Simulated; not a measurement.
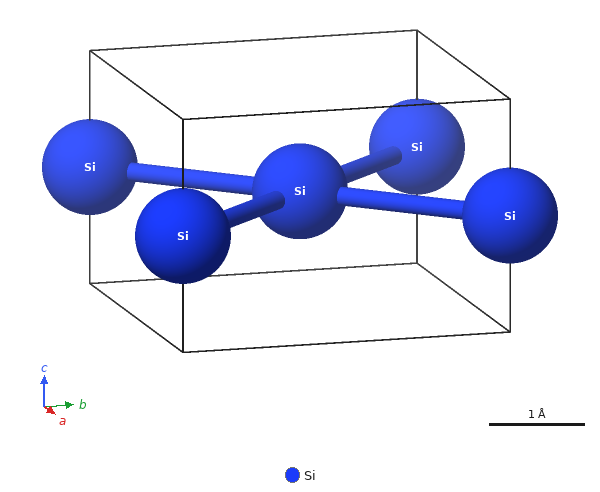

**Figure 1.** The starting structure (ball-and-stick view of the cell 2 times as large as that of the calculation, set on its symmetry axes, seen slightly off an axis). Near neighbours in the crystal (not all of them lie inside the picture): Si has 6 Si at 2.53 Å.

Si: geometry relaxation

Si (Cmmm, 1 atom in the cell), computed with DFT, RPBE, plane waves, PAW, no spin polarisation.

The structure was made by a generator, so it may or may not be a known phase.

**Input**
```yaml
crystal:
  lattice:
    - [1.770449149, -1.8072501597, 0.0]
    - [1.770449149, 1.8072501597, 0.0]
    - [0.0, 0.0, 2.5315076644]
  atoms:
    - { symbol: Si, position: [0.0, 0.0, 0.5] }
kpoints:
  mp_grid: { grid: [22, 22, 22] }
hamiltonian:
  xc: rpbe
scf:
  occupations: { method: gaussian, width: 0.1 }
output:
  forces: true
  eigenvalues: true
  stress: true
relax:
  adjacent_minimum: "off"
  f_tol: 0.01
  max_steps: 80
  cell: { stress_tol: 0.05 }
accuracy: medium
```

Hardware: 1 thread of Arm Neoverse V1, 24 GiB of memory available, shared host.

Run as:
```bash
dft run input.yaml --threads 1 --pin off --max-ram 2560MiB --backend cpu --events-out ev --progress --plain --runs-dir out
```

**Output**
```
Engine: dft, aarch64-unknown-linux-gnu
Pseudopotentials: kind: paw
Pseudopotential: Si, paw, valence charge 4, recommended cutoff 420 eV (normal), Si.paw
Functional definition: RPBE
  parameter kappa = 0.804
  parameter beta = 0.06672455060314922
  exchange = rpbe_x(kappa = kappa, mu = beta*pi^2/3)
  correlation = pbe_c(beta = beta)
Crystal: 1 atoms, lattice volume = 16.200 Å³
Basis set: ecut = 420 eV, 315 PW (Γ), exchange–correlation on 36×36×36 points (8 copies of the dense FFT grid, shifted against one another)
Bands: 6, of which v1, the nominal top of the filled ones, is band 2 counted from 1 (1 counted from 0)
Symmetry: 8 space group operations
Space group: Cmmm (ITA 65), of the structure as read, at distance tolerance 2.5e-5 Å
k-points: 1596 of 10648
Non-local potential: Si, projectors of the file, l = 0: 2, l = 1: 2, l = 2: 2
PAW form: soft (Blöchl's): semilocal exchange-correlation on the pseudo side does not see the compensation charge
PAW frozen core: Si, regenerated for the run's functional, and the local potential with it (the file was generated under x = pbe(κ = 0.804, μ = 0.2195149727645171), c = pbe(β = 0.06672455060314922))
PAW one-centre angular grid: Si, 110 points (default); XC on 64 Gauss nodes
Initial density: superposition of atomic densities (neutral atoms: chi_scale 0, normalization atom), corrected by the library's trained network
Initial wavefunctions: pseudopotential atomic-orbital guess
Functional: x = rpbe, c = pbe(β = 0.06672455060314922)
SCF iter   1: F=—  HF=-638.520990 eV  |F-HF|=—  |Δ(HF+E_count)|=         —  Δρ=2.09e-3  dr2=8.03e-4  ethr=1.77e-3  ⟨swp⟩=5.1  Hψ=90098  notcnv=0
preconditioner: auto → none  [metal: Δε(μ)=0.005 eV  Ē_g=13.455 eV  σ=0.100 eV  W_gap=0.03  n_scr=0 (ndim 8)  ℏωp=18.5 eV  f_vac=0.000  D(μ)=0.45/eV (n_scr^D=0)]
SCF iter   2: F=—  HF=-638.520848 eV  |F-HF|=—  |Δ(HF+E_count)|=   1.42e-4  Δρ=9.96e-4  dr2=1.79e-4  ethr=2.01e-5  ⟨swp⟩=1.7  Hψ=23724  notcnv=0
SCF iter   3: F=—  HF=-638.520840 eV  |F-HF|=—  |Δ(HF+E_count)|=   7.66e-6  Δρ=1.11e-4  dr2=2.36e-6  ethr=4.47e-6  ⟨swp⟩=2.3  Hψ=12644  notcnv=0
SCF iter   4: F=—  HF=-638.520793 eV  |F-HF|=—  |Δ(HF+E_count)|=   4.72e-5  Δρ=2.10e-5  dr2=3.18e-8  ethr=5.91e-8  ⟨swp⟩=2.0  Hψ=12667  notcnv=0
iter 5 did not close the SCF: its close was put off for the readings that it lacked (scf_convergence_deferred on its scf_iter line)
SCF iter   5: F=-638.520793 eV  HF=-638.520793 eV  |F-HF|=9.09e-10  |Δ(HF+E_count)|=   1.25e-7  Δρ=3.97e-6  dr2=3.05e-9  ethr=7.95e-10  ⟨swp⟩=2.0  Hψ=12666  notcnv=0
SCF iter   6: F=-638.520793 eV  HF=-638.520793 eV  |F-HF|=2.39e-12  |Δ(HF+E_count)|=   1.30e-9  Δρ=6.50e-7  dr2=8.88e-11  ethr=7.61e-11  ⟨swp⟩=1.4  Hψ=28747  notcnv=0
SCF 1 converged in 6 iterations: F = -638.520793 eV  dr2 = 8.88e-11
  greatest PAW one-centre occupation: 0.659 electrons in one spin orbital (limit 2), on the Si atom at site 0 (counted from 0), in its partial waves of l = 0
relax step   1: F+E_penalty+E_count = -638.52079319 eV  Δ(F+E_penalty+E_count) = +0.000e0 eV  max|allowed force component| = 0.000e0 eV/Å  Δτ_max = 0.0000 Å  P = +1.656 GPa  Ω = 16.200 Å³  (6 SCF iters, dr2 threshold 1.00e-7 eV, accepted)
Crystal: 1 atoms, lattice volume = 16.410 Å³
Basis set: ecut = 420 eV, 331 PW (Γ), exchange–correlation on 36×36×36 points (8 copies of the dense FFT grid, shifted against one another)
Initial density: handed on by an earlier stage of this run
Initial wavefunctions: those handed on with the density
iter 1 solved again at ethr=6.52e-7 eV; its pass at ethr=3.10e-3 eV (dr2=2.61e-5 eV) is discarded
SCF iter   1: F=—  HF=-638.522400 eV  |F-HF|=—  |Δ(HF+E_count)|=         —  Δρ=4.74e-4  dr2=2.58e-5  ethr=6.52e-7  ⟨swp⟩=2.5  Hψ=95432  notcnv=0
preconditioner: auto → none  [metal: Δε(μ)=0.008 eV  Ē_g=13.353 eV  σ=0.100 eV  W_gap=0.04  n_scr=0 (ndim 8)  ℏωp=18.3 eV  f_vac=0.000  D(μ)=0.45/eV (n_scr^D=0)]
SCF iter   2: F=—  HF=-638.522353 eV  |F-HF|=—  |Δ(HF+E_count)|=   4.72e-5  Δρ=2.41e-4  dr2=6.54e-6  ethr=6.46e-7  ⟨swp⟩=1.0  Hψ=9576  notcnv=0
SCF iter   3: F=-638.522353 eV  HF=-638.522353 eV  |F-HF|=5.29e-9  |Δ(HF+E_count)|=   2.94e-7  Δρ=6.84e-6  dr2=3.62e-9  ethr=2.50e-9  ⟨swp⟩=3.6  Hψ=44183  notcnv=0
SCF 2 converged in 3 iterations: F = -638.522353 eV  dr2 = 3.62e-9
  greatest PAW one-centre occupation: 0.658 electrons in one spin orbital (limit 2), on the Si atom at site 0 (counted from 0), in its partial waves of l = 0
relax step   2: F+E_penalty+E_count = -638.52235337 eV  Δ(F+E_penalty+E_count) = -1.560e-3 eV  max|allowed force component| = 0.000e0 eV/Å  Δτ_max = 0.0000 Å  P = +0.340 GPa  Ω = 16.410 Å³  energy of the carried Pulay correction = -2.016e-5 eV  (3 SCF iters, dr2 threshold 1.00e-7 eV, accepted)
Crystal: 1 atoms, lattice volume = 16.477 Å³
Basis set: ecut = 420 eV, 341 PW (Γ), exchange–correlation on 36×36×36 points (8 copies of the dense FFT grid, shifted against one another)
iter 1 solved again at ethr=3.02e-7 eV; its pass at ethr=3.10e-3 eV (dr2=1.21e-5 eV) is discarded
SCF iter   1: F=—  HF=-638.522594 eV  |F-HF|=—  |Δ(HF+E_count)|=         —  Δρ=3.47e-4  dr2=1.21e-5  ethr=3.02e-7  ⟨swp⟩=2.3  Hψ=94629  notcnv=0
preconditioner: auto → none  [metal: Δε(μ)=0.011 eV  Ē_g=13.322 eV  σ=0.100 eV  W_gap=0.06  n_scr=0 (ndim 8)  ℏωp=18.3 eV  f_vac=0.000  D(μ)=0.45/eV (n_scr^D=0)]
SCF iter   2: F=—  HF=-638.522550 eV  |F-HF|=—  |Δ(HF+E_count)|=   4.39e-5  Δρ=1.76e-4  dr2=3.05e-6  ethr=3.01e-7  ⟨swp⟩=1.0  Hψ=9576  notcnv=0
SCF iter   3: F=-638.522550 eV  HF=-638.522550 eV  |F-HF|=8.15e-10  |Δ(HF+E_count)|=   6.00e-7  Δρ=3.44e-6  dr2=9.11e-10  ethr=2.50e-9  ⟨swp⟩=4.0  Hψ=35041  notcnv=0
SCF 3 converged in 3 iterations: F = -638.522550 eV  dr2 = 9.11e-10
relax step   3: F+E_penalty+E_count = -638.52255041 eV  Δ(F+E_penalty+E_count) = -1.970e-4 eV  max|allowed force component| = 0.000e0 eV/Å  Δτ_max = 0.0000 Å  P = -0.063 GPa  Ω = 16.477 Å³  energy of the carried Pulay correction = -2.665e-5 eV  (3 SCF iters, dr2 threshold 1.00e-7 eV, accepted)
Crystal: 1 atoms, lattice volume = 16.467 Å³
iter 1 solved again at ethr=3.29e-8 eV; its pass at ethr=3.10e-3 eV (dr2=1.32e-6 eV) is discarded
SCF iter   1: F=—  HF=-638.522610 eV  |F-HF|=—  |Δ(HF+E_count)|=         —  Δρ=1.17e-4  dr2=1.31e-6  ethr=3.29e-8  ⟨swp⟩=2.3  Hψ=93758  notcnv=0
preconditioner: auto → none  [metal: Δε(μ)=0.025 eV  Ē_g=13.327 eV  σ=0.100 eV  W_gap=0.14  n_scr=0 (ndim 8)  ℏωp=18.3 eV  f_vac=0.000  D(μ)=0.45/eV (n_scr^D=0)]
SCF iter   2: F=—  HF=-638.522565 eV  |F-HF|=—  |Δ(HF+E_count)|=   4.50e-5  Δρ=5.88e-5  dr2=3.29e-7  ethr=3.29e-8  ⟨swp⟩=1.0  Hψ=9576  notcnv=0
SCF iter   3: F=-638.522565 eV  HF=-638.522565 eV  |F-HF|=1.25e-10  |Δ(HF+E_count)|=   7.45e-8  Δρ=2.06e-6  dr2=3.15e-10  ethr=1.19e-9  ⟨swp⟩=3.1  Hψ=32314  notcnv=0
SCF 4 converged in 3 iterations: F = -638.522565 eV  dr2 = 3.15e-10
relax step   4: F+E_penalty+E_count = -638.52256506 eV  Δ(F+E_penalty+E_count) = -1.465e-5 eV  max|allowed force component| = 0.000e0 eV/Å  Δτ_max = 0.0000 Å  P = -0.004 GPa  Ω = 16.467 Å³  energy of the carried Pulay correction = -2.578e-5 eV  (3 SCF iters, dr2 threshold 4.75e-8 eV, accepted)
Initial wavefunctions: pseudopotential atomic-orbital guess (no wavefunctions were taken with the density)
iter 1 solved again at ethr=1.02e-7 eV; its pass at ethr=3.10e-3 eV (dr2=4.07e-6 eV) is discarded
SCF iter   1: F=—  HF=-638.522642 eV  |F-HF|=—  |Δ(HF+E_count)|=         —  Δρ=1.22e-5  dr2=2.93e-9  ethr=1.02e-7  ⟨swp⟩=3.1  Hψ=118562  notcnv=0
SCF iter   2: F=—  HF=-638.522596 eV  |F-HF|=—  |Δ(HF+E_count)|=   4.53e-5  Δρ=6.04e-6  dr2=5.15e-10  ethr=7.31e-11  ⟨swp⟩=3.0  Hψ=15765  notcnv=0
SCF iter   3: F=—  HF=-638.522596 eV  |F-HF|=—  |Δ(HF+E_count)|=   1.18e-8  Δρ=2.27e-6  dr2=7.36e-11  ethr=1.29e-11  ⟨swp⟩=2.0  Hψ=12792  notcnv=0
SCF iter   4: F=-638.522596 eV  HF=-638.522596 eV  |F-HF|=4.55e-13  |Δ(HF+E_count)|=   1.93e-9  Δρ=9.31e-8  dr2=5.06e-13  ethr=1.00e-12  ⟨swp⟩=3.5  Hψ=36326  notcnv=0
SCF 5 converged in 4 iterations: F = -638.522596 eV  dr2 = 5.06e-13
relax step   5: F+E_penalty+E_count = -638.52259633 eV  Δ(F+E_penalty+E_count) = -3.128e-5 eV  max|allowed force component| = 0.000e0 eV/Å  Δτ_max = 0.0000 Å  P = -0.000 GPa  Ω = 16.467 Å³  stress off target by 1.29e-2 GPa  SCF on the basis re-selected at this cell (its energy is not comparable with the rows above)  (4 SCF iters)
```

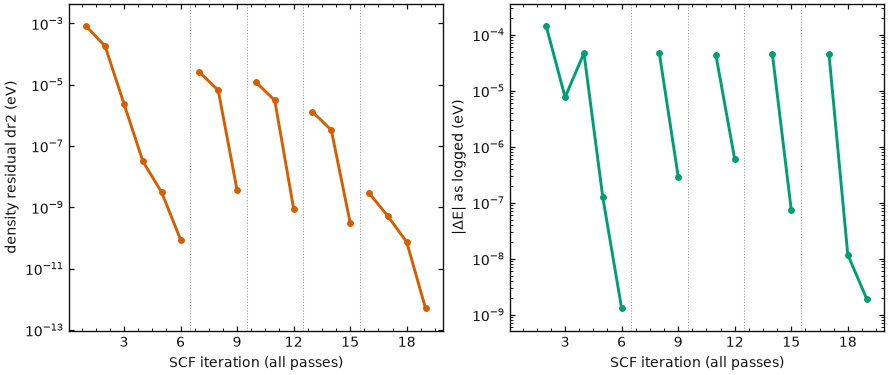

**Figure 2.** Convergence of the self-consistent field: density residual dr2 and size of the energy change against the SCF iteration. The dotted lines part the SCF passes of the relaxation: geometry steps, rejected trials and re-solves on a re-selected basis. The 5 passes take 3 to 6 iterations each, 19 in all.

```
basis re-selected at this cell: Δ(F+E_penalty+E_count) = -3.128e-5 eV, ΔP = +0.003 GPa vs the last step (what re-selecting the basis moved, of the pressure what is left beyond the Pulay correction that the steps carried, after the strain that the cell walked since its last selection, with what the two solves' SCF thresholds leave and, on support functions, any second-order correction that the steps lacked; it is no measure of the basis error at this ecutwfc). This SCF's stress stands 1.29e-2 GPa from its target on what of the cell is left free (relax.cell.stress_tol is 5.00e-2 GPa) and its largest allowed force component is 0.00e0 eV/Å (relax.f_tol is 1.00e-2 eV/Å): within both
SCF converged after 4 iterations
Free energy (F): -638.522596 eV
Harris-Foulkes:  -638.522596 eV  (|F-HF|=4.55e-13)
Internal energy: -638.520337 eV  (E = F + TS)
E sigma→0 (E₀):  -638.521467 eV
Entropy (-TS):   -0.002259 eV (-2.259 meV/atom)
Fermi energy:    8.685629 eV
--- Per-component energies (eV) ---
  E_band       = 13.853774
  E_kinetic    = 39.919662
  E_local      = -6.072755  (includes V_loc(G=0)·N_el)
  E_nonlocal   = 24.998629
  E_hartree    = 1.816115
  E_xc         = -55.378840
  E_vxc        = -46.808646  (∫ρ·V_xc dr)
  E_paw        = -515.307443  (= ΣΔE_a)
  E_vpaw       = -1.815354  (= ΣTr[D̂ρ^β])
  E_aug_tail   = 0.000007  (compensation charges beyond the density's cutoff)
  E_ewald      = -128.471730
  E_core_change = -0.023983  (= ΣΔE_core)
  E_smearing   = -0.002259  (= −TS)
  E_closure    = 0.000000  (closes the sum)
  Σ components = -638.522596   (vs F -638.522596, Δ=0.00e0)
--- Forces (eV/Å), atoms counted from 1 ---
  atom   1  Si     0.00000000     0.00000000     0.00000000
  max |Σ_I F_I| component: 1.54e-33 eV/Å
--- Stress (GPa, compression-positive) ---
        0.000763      -0.000000      -0.000000
       -0.000000      -0.012944       0.000000
       -0.000000       0.000000       0.010882
  P = ⅓ Tr σ = -0.0004 GPa (-0.004 kbar)
--- Band table (eV; the first three rows and the last of 1596) ---
  k-point 0: bands = ["-4.4199", "16.0514", "16.0546", "16.2441", "16.2460", "16.2548"]
  k-point 1: bands = ["-4.3745", "14.6093", "16.0885", "16.2818", "16.2837", "17.6317"]
  k-point 2: bands = ["-4.2385", "13.0521", "16.1980", "16.3947", "16.3967", "18.9650"]
  k-point 1595: bands = ["9.1719", "9.1729", "9.1786", "12.0836", "13.7688", "13.7743"]
--- Relaxed structure (4 steps of the walk, 4 accepted, 1 SCFs on fresh bases) ---
  F+E_penalty+E_count = -638.52259633 eV   max|allowed force component| = 0.000e0 eV/Å   (the final SCF, on the basis selected at the relaxed cell)
  cell:  # Å, volume = 16.4671 Å³
    - [1.7988245220301937, -1.7993926590082345, 7.524088641241387e-33]
    - [1.7988245220301937, 1.7993926590082345, 9.72502972008396e-33]
    - [1.2331788538264524e-32, 1.5414853278827963e-33, 2.5437387599013204]
  atoms:
    - { symbol: Si, position: [-5.131708243377016e-49, -6.842277657836021e-49, 0.5] }
```

**Trajectory as extended XYZ (Å, eV, eV/Å), 5 frames, from step=1 to step=5**
```
1
Lattice="1.7704 -1.8073 0.0000 1.7704 1.8073 0.0000 0.0000 0.0000 2.5315" Properties=species:S:1:pos:R:3:forces:R:3 step=1 energy=-638.52079 pressure_GPa=1.66
Si    0.0000    0.0000    1.2658    0.0000   0.0000   0.0000
1
Lattice="1.7860 -1.8079 0.0000 1.7860 1.8079 0.0000 0.0000 0.0000 2.5412" Properties=species:S:1:pos:R:3:forces:R:3 step=2 energy=-638.52235 pressure_GPa=0.34
Si    0.0000    0.0000    1.2706    0.0000   0.0000   0.0000
1
Lattice="1.7965 -1.8025 0.0000 1.7965 1.8025 0.0000 0.0000 0.0000 2.5442" Properties=species:S:1:pos:R:3:forces:R:3 step=3 energy=-638.52255 pressure_GPa=-0.06
Si    0.0000    0.0000    1.2721    0.0000   0.0000   0.0000
1
Lattice="1.7988 -1.7994 0.0000 1.7988 1.7994 0.0000 0.0000 0.0000 2.5437" Properties=species:S:1:pos:R:3:forces:R:3 step=4 energy=-638.52256 pressure_GPa=-0.00
Si    0.0000    0.0000    1.2719    0.0000   0.0000   0.0000
1
Lattice="1.7988 -1.7994 0.0000 1.7988 1.7994 0.0000 0.0000 0.0000 2.5437" Properties=species:S:1:pos:R:3:forces:R:3 step=5 energy=-638.52260 pressure_GPa=-0.00
Si    0.0000    0.0000    1.2719    0.0000   0.0000   0.0000
```

**Summary**

```tsv
quantity	value
outcome	converged
space group (tolerance 0.01 Å)	Cmmm (65) → Pm-3m (221)
electrons treated	4
free energy	−638.5226 eV
Fermi energy	8.686 eV
gap on the k-point mesh	none (metallic)
pressure	0.00 GPa
final volume	16.47 Å³
largest force (length of the vector) at the end	under 0.001 eV/Å
final cell	a = 2.544 Å, b = 2.544 Å, c = 2.544 Å, α = 90.00°, β = 90.00°, γ = 90.02°
wall time	73 s
peak memory	0.53 GiB
```

**Remarks**

Settings chosen away from the usual ones: hamiltonian.xc set to rpbe (from pbe); accuracy set to medium; basis.ecutwfc removed.
